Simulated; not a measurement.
# Be on the Al site in AlN: how the atoms around it move

Be on the Al site in AlN, a crystal with space group P6₃mc: charge state +1, in a supercell of 72 atoms. The atoms were relaxed with r²SCAN.

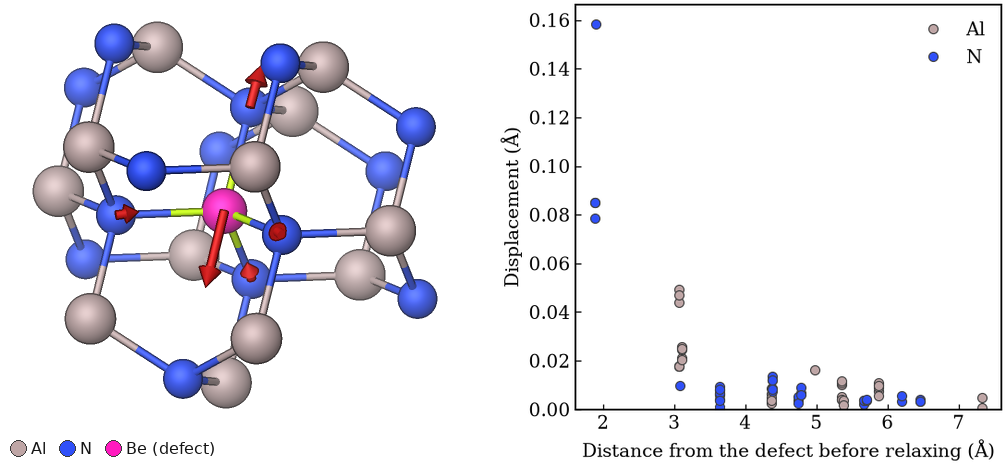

Left: the surroundings of the defect before relaxing, with arrows 5 times as long as the displacements. Right: how far each other atom moves.

The nearest neighbours of the Be atom are four N. Some of them move toward it and others away: N from 1.89–1.90 Å to 1.73–2.34 Å. Be itself leaves the site's centre by 0.29 Å. The largest displacement of another atom is 0.16 Å; beyond 4.7 Å, half the shortest distance between a defect and its periodic image, no atom moves by more than 0.02 Å.

Cost of the run (relaxation of atoms, r2SCAN, BeAl35N36, 72 atoms, charge +1, k-mesh 1×1×1, cutoff 500 eV): 2.3 min of wall time on 4 threads of Intel Xeon Platinum 8259CL at 2.50GHz (Skylake/Cascade Lake), shared host.
